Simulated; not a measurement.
# Ti₃AlN: zone-centre modes as displacements

Ti₃AlN (space group Pm3̄m, No. 221), a = 4.085 Å. The arrows show how the atoms move in one of the vibrations at the zone centre; half a period later all arrows turn round. Modes computed with PBEsol by linear response (a plane-wave cutoff of 420 eV and 12 × 12 × 12 k-points), at the computed lattice constants.

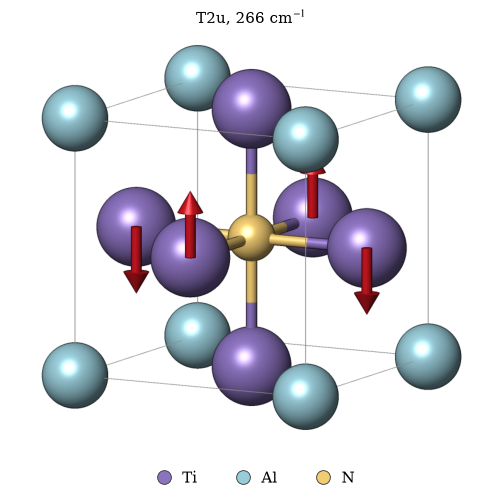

The T2u mode at 266 cm⁻¹ is threefold, so the motion can also point elsewhere; in it the Al atom and the N atom stay at rest and the Ti atoms move.

Away from the zone centre this structure has imaginary frequencies with PBEsol, so it isn't stable at this level.

Whether Ti₃AlN takes this structure at room conditions isn't tested here.

Cost of the run (DFPT phonons, PBEsol, Ti3AlN, 5 atoms, k-mesh 12×12×12, cutoff 420 eV): 98 s of wall time on 4 threads of Arm Neoverse V1, shared host.
